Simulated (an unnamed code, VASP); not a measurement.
# LaAg in two plane-wave programs

One calculation is typed for both programs; each brings its own data sets and cutoff. How far apart do they land?

Program: the unnamed code. Level of theory: plane waves, with VASP 6.6.1 beside it; relaxation of cell and atoms at PBEsol. Results are calculated unless marked as measured.

### Step 1. Set-up

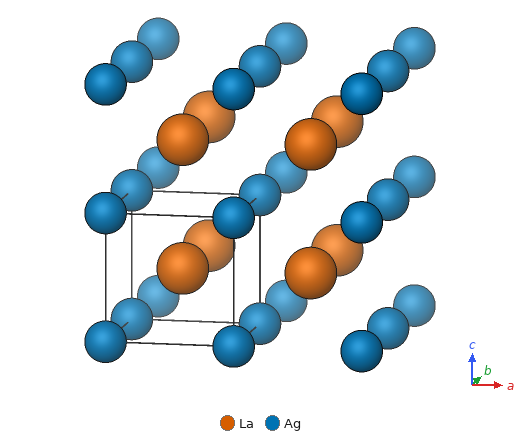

The starting structure, seen slightly off an axis (lanthanum orange, silver blue). 2×2×2 cells are drawn. Some periodic images of atoms are drawn too.

Structure file:

```cif
data_structure
_symmetry_space_group_name_H-M 'P 1'
_symmetry_Int_Tables_number 1
_cell_length_a 3.7600
_cell_length_b 3.7600
_cell_length_c 3.7600
_cell_angle_alpha 90.000
_cell_angle_beta 90.000
_cell_angle_gamma 90.000
_cell_volume 53.16
loop_
_atom_site_label
_atom_site_type_symbol
_atom_site_fract_x
_atom_site_fract_y
_atom_site_fract_z
_atom_site_occupancy
La1 La 0.50000 0.50000 0.50000 1
Ag2 Ag 0.00000 0.00000 0.00000 1
```

### Step 2. VASP: relaxation of cell and atoms, PBEsol

The relaxed volume is the usual yardstick between codes: its relative difference is about their pressure difference at one cell divided by the bulk modulus.

Lines of VASP's logs that name or quote its potential files are left out.

The input, INCAR:

```
SYSTEM = LaAg
PREC = Accurate
ENCUT = 520
EDIFF = 1E-06
NELM = 100
ISMEAR = -1
SIGMA = 0.05
LREAL = .FALSE.
ALGO = Normal
GGA = PS
NBANDS = 17
LORBIT = 11
LWAVE = .FALSE.
LCHARG = .FALSE.
KPAR = 2
IBRION = 2
NSW = 60
ISIF = 3
EDIFFG = -0.01
```

The input, POSCAR:

```
LaAg
1.0
    3.7600000000      0.0000000000      0.0000000000
    0.0000000000      3.7600000000      0.0000000000
    0.0000000000      0.0000000000      3.7600000000
La Ag
1 1
Direct
    0.5000000000      0.5000000000      0.5000000000
    0.0000000000      0.0000000000      0.0000000000
```

The input, KPOINTS:

```
Automatic mesh
0
Gamma
7 7 7
0 0 0
```

Potentials, in the order of the species: La and Ag (PBE family, release 64).

The run is started by

```sh
$ mpirun -np 2 vasp_std
```

Numbers of over 12 decimals in the logs are rounded to 6 here.

Log:

```text
[banner, memory and clock lines left out]
running    2 mpi-ranks, on    1 nodes
 distrk:  each k-point on    1 cores,    2 groups
 distr:  one band on    1 cores,    1 groups

 POSCAR found type information on POSCAR LaAg
 POSCAR found :  2 types and       2 ions
|                                                                             |
|               ----> ADVICE to this user running VASP <----                  |
|                                                                             |
|     You enforced a specific xc type in the INCAR file but a different       |
|     [... a line on the potential file left out ...]
|     I HOPE YOU KNOW WHAT YOU ARE DOING!                                     |
|                                                                             |

 LDA part: xc-table for (Slater+PW92), standard interpolation
 POSCAR, INCAR and KPOINTS ok, starting setup
 FFT: planning ... GRIDC
 FFT: planning ... GRID_SOFT
 FFT: planning ... GRID
 WAVECAR not read
 entering main loop
       N       E                     dE             d eps       ncg     rms          rms(c)
DAV:   1     0.167872501253E+03    0.16787E+03   -0.90640E+03   720   0.185E+03
DAV:   2     0.152990346163E+02   -0.15257E+03   -0.14596E+03   817   0.260E+02
DAV:   3    -0.857030969816E+01   -0.23869E+02   -0.22766E+02  1072   0.113E+02
DAV:   4    -0.100633176464E+02   -0.14930E+01   -0.14718E+01  1229   0.307E+01
DAV:   5    -0.101209666255E+02   -0.57649E-01   -0.57541E-01   931   0.454E+00    0.706E+00
DAV:   6    -0.928937255210E+01    0.83159E+00   -0.12049E+01  1087   0.278E+01    0.452E+00
DAV:   7    -0.912320571325E+01    0.16617E+00   -0.11351E+00  1038   0.862E+00    0.139E+00
DAV:   8    -0.910461840917E+01    0.18587E-01   -0.17959E-01  1183   0.289E+00    0.553E-01
DAV:   9    -0.909953159887E+01    0.50868E-02   -0.20750E-02  1035   0.120E+00    0.136E-01
DAV:  10    -0.909932070138E+01    0.21090E-03   -0.19620E-03  1240   0.373E-01    0.210E-02
DAV:  11    -0.909933394497E+01   -0.13244E-04   -0.87221E-05  1068   0.592E-02    0.163E-02
DAV:  12    -0.909934480074E+01   -0.10856E-04   -0.58137E-05  1048   0.555E-02    0.106E-02
DAV:  13    -0.909934513942E+01   -0.33868E-06   -0.15969E-05  1167   0.327E-02    0.432E-03
DAV:  14    -0.909934601957E+01   -0.88015E-06   -0.64371E-06   952   0.166E-02
   1 F= -.90993460E+01 E0= -.90888935E+01  d E =-.909935E+01
 curvature:   0.00 expect dE= 0.000E+00 dE for cont linesearch  0.000E+00
 trial: gam= 0.00000 g(F)=  0.000E+00 g(S)=  0.210E-02 ort = 0.000E+00 (trialstep = 0.100E+01)
 search vector abs. value=  0.210E-02
 bond charge predicted
       N       E                     dE             d eps       ncg     rms          rms(c)
DAV:   1    -0.913632102489E+01   -0.36976E-01   -0.75776E-01   960   0.786E+00    0.124E+00
DAV:   2    -0.910291035180E+01    0.33411E-01   -0.16806E-01   977   0.384E+00    0.426E-01
DAV:   3    -0.910022365845E+01    0.26867E-02   -0.11080E-02  1156   0.109E+00    0.186E-01
DAV:   4    -0.909976981892E+01    0.45384E-03   -0.30229E-03  1089   0.407E-01    0.660E-02
DAV:   5    -0.909978826013E+01   -0.18441E-04   -0.37562E-04  1248   0.172E-01    0.491E-02
DAV:   6    -0.909981394099E+01   -0.25681E-04   -0.14455E-04  1144   0.944E-02    0.208E-02
DAV:   7    -0.909981996556E+01   -0.60246E-05   -0.81095E-05  1186   0.712E-02    0.604E-03
DAV:   8    -0.909982171758E+01   -0.17520E-05   -0.81041E-06  1239   0.213E-02    0.227E-03
DAV:   9    -0.909982203509E+01   -0.31751E-06   -0.24170E-06   804   0.989E-03
   2 F= -.90998220E+01 E0= -.90895044E+01  d E =-.476016E-03
 trial-energy change:   -0.000476  1 .order   -0.000564   -0.002098    0.000970
 step:   0.6444(harm=  0.6838)  dis= 0.00000  next Energy=    -9.099998 (dE=-0.652E-03)
 bond charge predicted
       N       E                     dE             d eps       ncg     rms          rms(c)
DAV:   1    -0.910455546352E+01   -0.47337E-02   -0.96094E-02   953   0.280E+00    0.445E-01
DAV:   2    -0.910035865900E+01    0.41968E-02   -0.20026E-02  1002   0.132E+00    0.151E-01
DAV:   3    -0.910003789680E+01    0.32076E-03   -0.12679E-03  1130   0.341E-01    0.701E-02
DAV:   4    -0.909998307518E+01    0.54822E-04   -0.28585E-04  1136   0.124E-01    0.281E-02
DAV:   5    -0.909998286546E+01    0.20972E-06   -0.48285E-05  1206   0.591E-02    0.114E-02
DAV:   6    -0.909998306741E+01   -0.20196E-06   -0.18113E-05  1245   0.361E-02    0.632E-03
DAV:   7    -0.909998261334E+01    0.45407E-06   -0.65164E-06  1042   0.202E-02
   3 F= -.90999826E+01 E0= -.90896205E+01  d E =-.636594E-03
 curvature:  -0.34 expect dE=-0.129E-05 dE for cont linesearch -0.129E-05
 trial: gam=-0.04095 g(F)=  0.214E-66 g(S)=  0.384E-05 ort = 0.898E-04 (trialstep = 0.929E+00)
 search vector abs. value=  0.713E-08
 reached required accuracy - stopping structural energy minimisation
```

OUTCAR, selected parts (step 2):

```text
ion  position               nearest neighbor table
   1  0.500  0.500  0.500-   2 3.26   2 3.26   2 3.26   2 3.26   2 3.26   2 3.26   2 3.26   2 3.26

  LATTYP: Found a simple cubic cell.
 ALAT       =     3.7600000000

 Subroutine GETGRP returns: Found 48 space group operations
 (whereof 48 operations were pure point group operations)

The static configuration has the point symmetry O_h .

 Found     20 irreducible k-points:

   k-points           NKPTS =     20   k-points in BZ     NKDIM =     20   number of bands    NBANDS=     17

   dimension x,y,z NGX =    28 NGY =   28 NGZ =   28
   dimension x,y,z NGXF=    56 NGYF=   56 NGZF=   56

   ENCUT  =  520.0 eV  38.22 Ry    6.18 a.u.   6.99  6.99  6.99*2*pi/ulx,y,z

   NELECT =      22.0000    total number of electrons

 k-points in reciprocal lattice and weights: Automatic mesh
   0.00000000  0.00000000  0.00000000       0.003
   0.14285714  0.00000000  0.00000000       0.017
   0.28571429  0.00000000  0.00000000       0.017
   0.42857143  0.00000000  0.00000000       0.017
   0.14285714  0.14285714  0.00000000       0.035
   0.28571429  0.14285714  0.00000000       0.070
   0.42857143  0.14285714  0.00000000       0.070
   0.28571429  0.28571429  0.00000000       0.035
   0.42857143  0.28571429  0.00000000       0.070
[...]
0.42857143  0.42857143  0.28571429       0.070
   0.42857143  0.42857143  0.42857143       0.023

 average (electrostatic) potential at core
       1 -95.9603       2 -71.1060

 E-fermi :   8.4156

 k-point     1 :       0.0000    0.0000    0.0000
  band No.  band energies     occupation
    ...
      6       2.9802      2.00000
      7       3.0436      2.00000
      8       3.6536      2.00000
      9       3.6536      2.00000
     10       3.6536      2.00000
     11       8.5416      0.14888
     12       8.5416      0.14888
     13      10.0939      0.00000
     14      10.0939      0.00000
     15      10.0940      0.00000
    ...

 k-point     2 :       0.1429    0.0000    0.0000
  band No.  band energies     occupation
    ...
      6       3.1155      2.00000
      7       3.3946      2.00000
      8       3.6494      2.00000
      9       3.6494      2.00000
     10       3.6638      2.00000
     11       8.4842      0.40461
     12       8.6924      0.00785
     13       9.9654      0.00000
     14      10.0790      0.00000
     15      10.0790      0.00000
    ...

 k-point     3 :       0.2857    0.0000    0.0000
  band No.  band energies     occupation
    ...
      8       3.6441      2.00000
      9       3.6869      2.00000
     10       4.3054      2.00000
     11       8.3470      1.59521
     12       8.4636      0.55351
     13       9.8546      0.00000
     14       9.9952      0.00000
     15       9.9952      0.00000
     16      10.0874      0.00000
     17      10.2155      0.00000

  Total       -0.0072842     -0.0072842     -0.0072842      0.0000000      0.0000000      0.0000000
  in kB       -0.2212988     -0.2212988     -0.2212988      0.0000000      0.0000000      0.0000000
  external PRESSURE =      -0.2212988 kB  Pullay stress =       0.0000000 kB

  energy-cutoff  :      520.00
  volume of cell :       52.74
      direct lattice vectors                 reciprocal lattice vectors
     3.750048486  0.000000000 -0.000000000     0.266663219  0.000000000 -0.000000000
     0.000000000  3.750048486  0.000000000    -0.000000000  0.266663219 -0.000000000
     0.000000000  0.000000000  3.750048486     0.000000000 -0.000000000  0.266663219

 POSITION                                       TOTAL-FORCE (eV/Angst)
 -----------------------------------------------------------------------------------
      1.87502      1.87502      1.87502         0.000000      0.000000      0.000000
      0.00000      0.00000      0.00000        -0.000000     -0.000000      0.000000
 -----------------------------------------------------------------------------------
    total drift:                               -0.000000      0.000000      0.000000

  FREE ENERGIE OF THE ION-ELECTRON SYSTEM (eV)
  ---------------------------------------------------
  free  energy   TOTEN  =        -9.0999826133 eV

  energy  without entropy=       -9.0792584650  energy(sigma->0) =       -9.08962054

 reached required accuracy - stopping structural energy minimisation

 total charge
# of ion       s       p       d       f       tot
--------------------------------------------------
    1        2.081   5.587   0.761   0.106   8.534
    2        0.574   0.272   9.059   0.000   9.904
--------------------------------------------------
tot          2.655   5.858   9.819   0.106  18.439

[... 3 further parts left out ...]
```

### Step 3. The unnamed code: relaxation of cell and atoms, PBEsol

The unnamed code runs on its default PAW (the set named soft_2) files.

The same cell, functional, mesh and smearing now go to the unnamed code, which takes its cutoff from its data sets.

The input, input.yaml:

```yaml
crystal:
  lattice:
    - [3.76, 0.0, 0.0]
    - [0.0, 3.76, 0.0]
    - [0.0, 0.0, 3.76]
  atoms:
    - { symbol: La, position: [0.5, 0.5, 0.5] }
    - { symbol: Ag, position: [0.0, 0.0, 0.0] }
hamiltonian:
  xc: pbesol
  pseudopotentials: { kind: paw }
kpoints:
  mp_grid: { grid: [7, 7, 7] }
scf:
  occupations: { method: fermi_dirac, width: 0.05 }
relax:
  f_tol: 0.01
  max_steps: 60
  cell: { stress_tol: 0.05 }
output:
  forces: true
  stress: true
```

The run is started by

```sh
$ dft run input.yaml --threads 4 --pin off --max-ram 9216MiB --backend cpu --events-out ev --progress --plain --runs-dir out
```

Log:

```text
Engine: dft, aarch64-unknown-linux-gnu
Pseudopotentials: kind: paw
Pseudopotential: La, paw, valence charge 11, recommended cutoff 420 eV (normal), La.paw
Pseudopotential: Ag, paw, valence charge 19, recommended cutoff 420 eV (normal), Ag.paw
Functional definition: PBEsol
  exchange = pbesol_x
  correlation = pbesol_c
Crystal: 2 atoms, lattice volume = 53.157 Å³
Basis set: ecut = 420 eV, 1021 PW (Γ), exchange–correlation on 54×54×54 points (8 copies of the dense FFT grid, shifted against one another)
Bands: 19, of which v1, the nominal top of the filled ones, is band 15 counted from 1 (14 counted from 0)
Symmetry: 48 space group operations
Space group: Pm-3m (ITA 221), of the structure as read, at distance tolerance 3.8e-5 Å
k-points: 20 of 343
Non-local potential: La, projectors of the file, l = 0: 3, l = 1: 2, l = 2: 2, l = 3: 3
Non-local potential: Ag, projectors of the file, l = 0: 3, l = 1: 2, l = 2: 2, l = 3: 1
PAW form: soft (Blöchl's): semilocal exchange-correlation on the pseudo side does not see the compensation charge
PAW frozen core: La, regenerated for the run's functional, and the local potential with it (the file was generated under x = pbe(κ = 0.804, μ = 0.219515), c = pbe(β = 0.066725))
PAW frozen core: Ag, regenerated for the run's functional, and the local potential with it (the file was generated under x = pbe(κ = 0.804, μ = 0.219515), c = pbe(β = 0.066725))
PAW one-centre angular grid: La, 590 points (default); XC on 64 Gauss nodes
PAW one-centre angular grid: Ag, 590 points (default); XC on 64 Gauss nodes
Initial density: superposition of atomic densities (neutral atoms: chi_scale 0, normalization atom), corrected by the library's trained network
Initial wavefunctions: pseudopotential atomic-orbital guess
Functional: x = pbesol(κ = 0.804, μ = 0.123457), c = pbesol(β = 0.046)
SCF iter   1: F=—  HF=-13683.972067 eV  |F-HF|=—  |Δ(HF+E_count)|=         —  Δρ=5.63e-3  dr2=1.60e-2  ethr=1.77e-3  ⟨swp⟩=3.4  Hψ=1442  notcnv=0
preconditioner: auto → Kerker (q_TF=auto, 2.480 Å⁻¹)  [metal: Δε(μ)=0.099 eV  Ē_g=8.863 eV  σ=0.050 eV  W_gap=0.46  n_scr=18 (ndim 8)  ℏωp=22.8 eV  f_vac=0.000  D(μ)=2.39/eV (n_scr^D=18)]
SCF iter   2: F=—  HF=-13683.968409 eV  |F-HF|=—  |Δ(HF+E_count)|=   3.66e-3  Δρ=1.62e-3  dr2=1.20e-3  ethr=5.32e-5  ⟨swp⟩=2.0  Hψ=815  notcnv=0
SCF iter   3: F=—  HF=-13683.968195 eV  |F-HF|=—  |Δ(HF+E_count)|=   2.14e-4  Δρ=9.49e-4  dr2=4.71e-4  ethr=4.00e-6  ⟨swp⟩=1.4  Hψ=403  notcnv=0
SCF iter   4: F=—  HF=-13683.968071 eV  |F-HF|=—  |Δ(HF+E_count)|=   1.25e-4  Δρ=1.37e-4  dr2=9.77e-6  ethr=1.57e-6  ⟨swp⟩=2.3  Hψ=629  notcnv=0
SCF iter   5: F=—  HF=-13683.968069 eV  |F-HF|=—  |Δ(HF+E_count)|=   1.87e-6  Δρ=4.02e-5  dr2=7.40e-7  ethr=3.26e-8  ⟨swp⟩=2.0  Hψ=607  notcnv=0
SCF iter   6: F=-13683.968069 eV  HF=-13683.968069 eV  |F-HF|=5.24e-10  |Δ(HF+E_count)|=   5.43e-8  Δρ=5.39e-6  dr2=1.23e-8  ethr=3.33e-10  ⟨swp⟩=5.8  Hψ=1471  notcnv=0
SCF 1 converged in 6 iterations: F = -13683.968069 eV  dr2 = 1.23e-8
  greatest PAW one-centre occupation: 1.001 electrons in one spin orbital (limit 2), on the Ag atom at site 1 (counted from 0), in its partial waves of l = 0
relax step   1: F+E_penalty+E_count = -13683.96806892 eV  Δ(F+E_penalty+E_count) = +0.000e0 eV  max|allowed force component| = 4.424e-29 eV/Å  Δτ_max = 0.0000 Å  P = -0.388 GPa  Ω = 53.157 Å³  (6 SCF iters, dr2 threshold 1.00e-7 eV, accepted)
[...]
relax step   2: F+E_penalty+E_count = -13683.96850658 eV  Δ(F+E_penalty+E_count) = -4.377e-4 eV  max|allowed force component| = 7.231e-31 eV/Å  Δτ_max = 0.0000 Å  P = +0.131 GPa  Ω = 52.677 Å³  energy of the carried Pulay correction = +4.570e-5 eV  (5 SCF iters, dr2 threshold 2.00e-7 eV, accepted)
[...]
relax step   3: F+E_penalty+E_count = -13683.96854359 eV  Δ(F+E_penalty+E_count) = -3.702e-5 eV  max|allowed force component| = 3.155e-30 eV/Å  Δτ_max = 0.0000 Å  P = -0.001 GPa  Ω = 52.797 Å³  energy of the carried Pulay correction = +3.423e-5 eV  (5 SCF iters, dr2 threshold 4.27e-8 eV, accepted)
[...]
relax step   4: F+E_penalty+E_count = -13683.96850558 eV  Δ(F+E_penalty+E_count) = +3.802e-5 eV  max|allowed force component| = 6.574e-30 eV/Å  Δτ_max = 0.0000 Å  P = -0.001 GPa  Ω = 52.797 Å³  stress off target by 5.74e-4 GPa  SCF on the basis re-selected at this cell (its energy is not comparable with the rows above)  (5 SCF iters)
basis re-selected at this cell: Δ(F+E_penalty+E_count) = +3.802e-5 eV, ΔP = +0.001 GPa vs the last step (what re-selecting the basis moved, of the pressure what is left beyond the Pulay correction that the steps carried, after the strain that the cell walked since its last selection, with what the two solves' SCF thresholds leave and, on support functions, any second-order correction that the steps lacked; it is no m [...]
SCF converged after 5 iterations
Free energy (F): -13683.968506 eV
Harris-Foulkes:  -13683.968506 eV  (|F-HF|=1.82e-12)
Internal energy: -13683.948024 eV  (E = F + TS)
E sigma→0 (E₀):  -13683.958265 eV
Entropy (-TS):   -0.020482 eV (-10.241 meV/atom)
Fermi energy:    13.512379 eV
--- Per-component energies (eV) ---
  E_band       = -336.708108
  E_kinetic    = 719.888444
  E_local      = -3281.762879  (includes V_loc(G=0)·N_el)
  E_nonlocal   = 177.724605
  E_hartree    = 1452.242957
  E_xc         = -322.368175
  E_vxc        = -382.024811  (∫ρ·V_xc dr)
  E_paw        = -9162.192093  (= ΣΔE_a)
  E_vpaw       = -475.019693  (= ΣTr[D̂ρ^β])
  E_aug_tail   = 0.000287  (compensation charges beyond the density's cutoff)
  E_ewald      = -3267.973418
  E_core_change = 0.492249  (= ΣΔE_core)
  E_smearing   = -0.020482  (= −TS)
  E_closure    = 0.000000  (closes the sum)
  Σ components = -13683.968506   (vs F -13683.968506, Δ=0.00e0)
--- Forces (eV/Å), atoms counted from 1 ---
  atom   1  La    -0.00000000     0.00000000     0.00000000
  atom   2  Ag     0.00000000     0.00000000    -0.00000000
  max |Σ_I F_I| component: 9.99e-30 eV/Å
--- Stress (GPa, compression-positive) ---
       -0.000574       0.000000       0.000000
        0.000000      -0.000574      -0.000000
        0.000000       0.000000      -0.000574
  P = ⅓ Tr σ = -0.0006 GPa (-0.006 kbar)
--- Relaxed structure (3 steps of the walk, 3 accepted, 1 SCFs on fresh bases) ---
  F+E_penalty+E_count = -13683.96850558 eV   max|allowed force component| = 6.574e-30 eV/Å   (the final SCF, on the basis selected at the relaxed cell)
  cell:  # Å, volume = 52.7972 Å³
    - [3.751488, 0, 0]
    - [0, 3.751488, 0]
    - [0, 0, 3.751488]
  atoms:
    - { symbol: La, position: [0.500000, 0.500000, 0.500000] }
    - { symbol: Ag, position: [0, 0, 0] }
```

It took 1.5 s on 4 threads of Arm Neoverse V2, shared host; peak memory 0.35 GiB.

### Step 4. Side by side

Known differences besides the PAW data sets themselves: both relaxations stop at a tolerance, which leaves soft axes loose, and VASP keeps its plane-wave basis; the data sets hold 30 valence electrons in the unnamed code (default PAW (the set named soft_2) files) and 22 in VASP; the cutoff is 420 eV in the unnamed code and 520 eV in VASP; the unnamed code makes its cores anew for this functional, VASP keeps those of its PBE data sets; VASP leaves aspherical gradient terms in its spheres out (LASPH is not set), the unnamed code keeps them; the unnamed code adds a Pulay correction to the stress that steers its cell, VASP none. Total energies have different zeros and are not compared.

Compared:

| quantity | unnamed code | VASP | difference |
| --- | --- | --- | --- |
| volume (Å³) | 52.80 | 52.74 | +0.12 % |
| edge a after relaxation, in the typed setting (Å) | 3.752 | 3.750 | +0.04 % |

The walks stopped with 0.00 GPa left in the unnamed code and -0.02 GPa in VASP; each walk ends within a tolerance, so the volume difference is uncertain by about these residues over the bulk modulus, most in soft cells.

### Step 5. Summary of results

```
difference in volume (relaxation of cell and atoms, PBEsol) : 0.12 %
```

In words: The difference in volume is 0.12 % (relaxation of cell and atoms, PBEsol), within the 1.2 % picked in this series as the mark of a large difference, as far as the stopping tolerances let one tell. How closely two codes agree says nothing of how well the functional describes the real material.

[Lines on the potential files, build, host, timing and source positions are cut from VASP's logs without a mark.]

[Logs are printed without paths, hosts, clocks, repeated set-up lines and the standing remarks that a program may print on its own settings, such as how far it seeks lower states.]

[Hosts, paths, dates, database ids (printed as entryN), source tags and the programs' standing remarks are cut or masked in the printed files.]
